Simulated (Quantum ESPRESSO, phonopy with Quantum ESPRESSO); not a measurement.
# BeS (F-43m): a worked LO-TO splitting

Wanted: the LO mode of BeS (F-43m) from the TO mode and the field response.

Main program and level: Quantum ESPRESSO 7.5; DFT PBE, scalar-relativistic, plane waves, GBRV ultrasoft pseudopotentials.

The database entry behind the starting cell differs from later determinations by our own check (0.1 to 0.3 % short, probably kX units), so it need not match the best structure at ambient conditions.

## 1. The relaxed structure

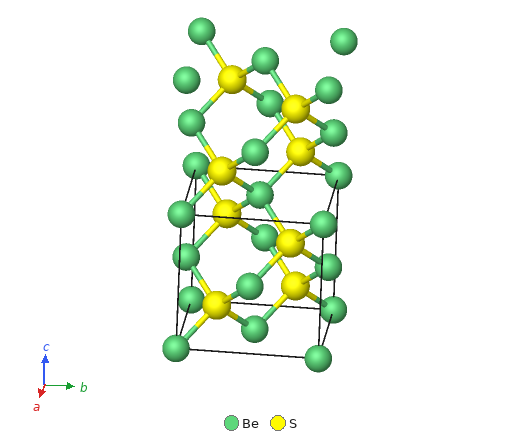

The starting structure, seen slightly off an axis (beryllium green, sulfur yellow). 1×1×2 cells are drawn. This picture shows the conventional cell, with its axes. Bonds to atoms that aren't drawn are left out. Some periodic images of atoms are drawn too.

As a file:

```cif
data_structure
_symmetry_space_group_name_H-M 'F-43m'
_symmetry_Int_Tables_number 216
_cell_length_a 4.8771
_cell_length_b 4.8771
_cell_length_c 4.8771
_cell_angle_alpha 90.000
_cell_angle_beta 90.000
_cell_angle_gamma 90.000
_cell_volume 116.01
loop_
_atom_site_label
_atom_site_type_symbol
_atom_site_symmetry_multiplicity
_atom_site_Wyckoff_symbol
_atom_site_fract_x
_atom_site_fract_y
_atom_site_fract_z
_atom_site_occupancy
Be1 Be 4 a 0.00000 0.00000 0.00000 1
S1 S 4 d 0.25000 0.25000 0.75000 1
```

This is the cell after its relaxation at this level of theory, not the database cell from which that began.

## 2. What the response run gave

A linear-response run on the relaxed cell, with the response to an electric field; only its zone-centre results are used. Cutoff 45 Ry, k mesh 8×8×8.

Log:

```text
[banners, grids, parts of the stress and lines that vanish by symmetry left out]
Program PHONON v.7.5
     Reading xml data from directory:

[...]
Exchange-correlation= PBE
                           (   1   4   3   4   0   0   0)
[...]
(   3 q-points):
[...]
kinetic-energy cut-off    =      45.0000  Ry
     charge density cut-off    =     270.0000  Ry
     convergence threshold     =      1.0E-18
[...]
Exchange-correlation= PBE
                           (   1   4   3   4   0   0   0)
[...]
q = (   0.0000000   0.0000000   0.0000000 )
     25 Sym.Ops. (with q -> -q+G )
     G cutoff =  580.9302  (  14649 G-vectors)     FFT grid: ( 36, 36, 36)
     G cutoff =  387.2868  (   7943 G-vectors)  smooth grid: ( 27, 27, 27)
     number of k points=    29
[...]
Mode symmetry, T_d (-43m)  point group:
[...]
Dielectric constant
[...]
End of electric fields calculation
          Dielectric constant in cartesian axis
          (       5.269599950      -0.000000000      -0.000000000 )
          (      -0.000000000       5.269599950      -0.000000000 )
          (       0.000000000       0.000000000       5.269599950 )
          Effective charges (d Force / dE) in cartesian axis without acoustic sum rule applied (asr)
           atom    1  Be    Mean Z*:        1.62774
      Ex  (        1.62774        0.00000       -0.00000 )
      Ey  (       -0.00000        1.62774        0.00000 )
      Ez  (       -0.00000        0.00000        1.62774 )
           atom    2  S     Mean Z*:       -1.62527
      Ex  (       -1.62527       -0.00000       -0.00000 )
      Ey  (       -0.00000       -1.62527        0.00000 )
      Ez  (       -0.00000        0.00000       -1.62527 )
          Effective charges Sum: Mean:        0.00247
[...]
Effective charges (d Force / dE) in cartesian axis with asr applied:
           atom    1  Be    Mean Z*:        1.62650
[...]
atom    2  S     Mean Z*:       -1.62650
[...]
Representation #   1 modes #   1   2   3
[...]
End of self-consistent calculation
     Convergence has been achieved
     Representation #   2 modes #   4   5   6
[...]
End of self-consistent calculation
     Convergence has been achieved
[...]
Dielectric constant in cartesian axis
          (       5.269599950      -0.000000000      -0.000000000 )
          (      -0.000000000       5.269599950      -0.000000000 )
          (       0.000000000       0.000000000       5.269599950 )
          Effective charges (d Force / dE) in cartesian axis without acoustic sum rule applied (asr)
[...]
q = (    0.000000000   0.000000000   0.000000000 )
[...]
freq (    1) =      -0.558241 [THz] =     -18.620919 [cm-1]
     freq (    2) =      -0.558241 [THz] =     -18.620919 [cm-1]
     freq (    3) =      -0.558241 [THz] =     -18.620919 [cm-1]
     freq (    4) =      16.720759 [THz] =     557.744489 [cm-1]
     freq (    5) =      16.720759 [THz] =     557.744489 [cm-1]
     freq (    6) =      16.720759 [THz] =     557.744489 [cm-1]
[...]
Mode symmetry, T_d (-43m)  point group:
     freq (   1-   3) =        -18.6  [cm-1]   --> T_2  G_15 P_4   I+R
     freq (   4-   6) =        557.7  [cm-1]   --> T_2  G_15 P_4   I+R
[...]
Mode symmetry, C_3v (3m)   point group:
[...]
Representation #   1 mode #   1
[...]
End of self-consistent calculation
     Convergence has been achieved
     Representation #   2 mode #   2
[...]
End of self-consistent calculation
     Convergence has been achieved
     Representation #   3 modes #   3   4
[...]
Convergence has been achieved
     Representation #   4 modes #   5   6
[...]
Convergence has been achieved
[...]
q = (    0.500000000  -0.500000000   0.500000000 )
[...]
freq (    1) =       4.929056 [THz] =     164.415606 [cm-1]
     freq (    2) =       4.929056 [THz] =     164.415606 [cm-1]
     freq (    3) =      11.015318 [THz] =     367.431455 [cm-1]
     freq (    4) =      16.100296 [THz] =     537.048054 [cm-1]
     freq (    5) =      16.100296 [THz] =     537.048054 [cm-1]
     freq (    6) =      18.080033 [THz] =     603.084972 [cm-1]
[...]
Mode symmetry, C_3v (3m)   point group:
     freq (   1-   2) =        164.4  [cm-1]   --> E    L_3
     freq (   3-   3) =        367.4  [cm-1]   --> A_1  L_1
     freq (   4-   5) =        537.0  [cm-1]   --> E    L_3
     freq (   6-   6) =        603.1  [cm-1]   --> A_1  L_1
[...]
Mode symmetry, D_2d (-42m) point group:
[...]
Representation #   1 mode #   1
[...]
Convergence has been achieved
     Representation #   2 mode #   2
[...]
Convergence has been achieved
     Representation #   3 modes #   3   4
[...]
End of self-consistent calculation
     Convergence has been achieved
     Representation #   4 modes #   5   6
[...]
End of self-consistent calculation
     Convergence has been achieved
[...]
q = (    0.000000000  -1.000000000   0.000000000 )
[...]
freq (    1) =       6.992638 [THz] =     233.249312 [cm-1]
     freq (    2) =       6.992638 [THz] =     233.249312 [cm-1]
     freq (    3) =      11.035618 [THz] =     368.108601 [cm-1]
     freq (    4) =      14.978151 [THz] =     499.617351 [cm-1]
     freq (    5) =      14.978151 [THz] =     499.617351 [cm-1]
     freq (    6) =      19.466163 [THz] =     649.321301 [cm-1]
[...]
Mode symmetry, D_2d (-42m) point group:
     freq (   1-   2) =        233.2  [cm-1]   --> E    X_5  W_3
     freq (   3-   3) =        368.1  [cm-1]   --> A_1  X_1  W_1
     freq (   4-   5) =        499.6  [cm-1]   --> E    X_5  W_3
     freq (   6-   6) =        649.3  [cm-1]   --> B_2  X_3  W_2

   JOB DONE.
```

```csv
quantity,value
cell volume Ω (Å³),29.002
mass of Be (u),9.012
mass of S (u),32.060
"Born charge of Be, raw (e)",1.628
"Born charge of S, raw (e)",-1.625
ε∞,5.270
ω(TO) after the sum rule (cm⁻¹),558.8
```

## 3. The calculation

The charges must sum to zero over the cell; taking off their mean, 0.001 e, leaves Z* = 1.627 e on Be. In the polar mode Be moves against S, so the reduced mass is μ = 9.01 × 32.06 / 41.07 = 7.035 u.

A longitudinal wave builds up a field that adds to the restoring force: ω(LO)² = ω(TO)² + 4π Z*² / (μ Ω ε∞), in Hartree atomic units. With μ = 12823 electron masses and Ω = 195.71 bohr³ the second term is 2.5137e-06 Ha², or 121083 cm⁻² (1 Ha = 219474.6 cm⁻¹).

So ω(LO) = √(312257 + 121083) = 658.3 cm⁻¹, and by the Lyddane-Sachs-Teller relation ε₀ = ε∞ (ω(LO)/ω(TO))² = 7.31.

## 4. Check against the program

The analysis program adds the same non-analytic term to the full matrix, here for q along (1 0 0).

Log:

```text
[banner, memory and clock lines left out]
Program DYNMAT v.7.5

     Reading Dynamical Matrix from file x.dyn1
     ...Force constants read
     ...epsilon and Z* read

     Polarizability (A^3 units)
     multiply by 0.412677 for Clausius-Mossotti correction
         9.853730   -0.000000    0.000000
        -0.000000    9.853730    0.000000
        -0.000000   -0.000000    9.853730

     IR activities are in (D/A)^2/amu units

# mode   [cm-1]    [THz]      IR
    1     -0.00   -0.0000    0.0000
    2     -0.00   -0.0000    0.0000
    3     -0.00   -0.0000    0.0000
    4    558.80   16.7525    8.6762
    5    558.80   16.7525    8.6762
    6    658.29   19.7350    8.6762
```

ε₀ comes from the program's run without a direction of q.

| quantity | by hand | program |
| --- | --- | --- |
| ω(LO) (cm⁻¹) | 658.3 | 658.3 |
| ε₀ | 7.31 | 7.31 |

## 5. Outcome

| Property | Result |
| --- | --- |
| TO mode | 558.8 cm⁻¹ |
| LO mode | 658.3 cm⁻¹ |
| static dielectric constant | 7.313 |

**Reading.** The LO mode of BeS (F-43m) lies at 658 cm⁻¹, 99 cm⁻¹ above the TO mode; the formula meets the program within 0.1 cm⁻¹, as it must for a cubic crystal with one polar mode. ω(LO)² − ω(TO)² goes with Z*²/ε∞: an error of 5 % in ε∞ would move the LO mode by 4.4 cm⁻¹, and semilocal functionals tend to overestimate ε∞. The acoustic modes of the response miss zero by 19 cm⁻¹, a numerical error that can touch the optical modes as well. These are harmonic values at zero temperature, at the volume of this functional, for the structure held cubic; stability elsewhere in the zone is no part of this calculation.

Measured cost of this study's runs, whether or not they are used above (PBE, BeS, 2 atoms, k-mesh 8×8×8, cutoff 45 Ry), on shared hosts:

| program | run | q-mesh | hardware | runs | wall time |
| --- | --- | --- | --- | --- | --- |
| Quantum ESPRESSO's pw.x | SCF | – | 4 MPI ranks of Arm Neoverse V2 | 1 | 2.8 s |
| Quantum ESPRESSO's ph.x | phonons by linear response | 2×2×2 | 4 MPI ranks of Arm Neoverse V2 | 1 | 1.8 min |
| Quantum ESPRESSO's dynmat.x | zone-centre modes, IR and Raman | – | 1 thread of Arm Neoverse V2 | 2 | 0.47 to 0.48 s each |

Each time is that of one step. Some steps read the files of earlier runs, which need not all be listed here.

[Host names and launcher messages were left out of these logs when they were recorded.]

[Logs are printed without paths, hosts, clocks, repeated set-up lines and the standing remarks that a program may print on its own settings, such as how far it seeks lower states.]

[Hosts, paths, dates, database ids (printed as entryN), source tags and the programs' standing remarks are cut or masked in the printed files.]
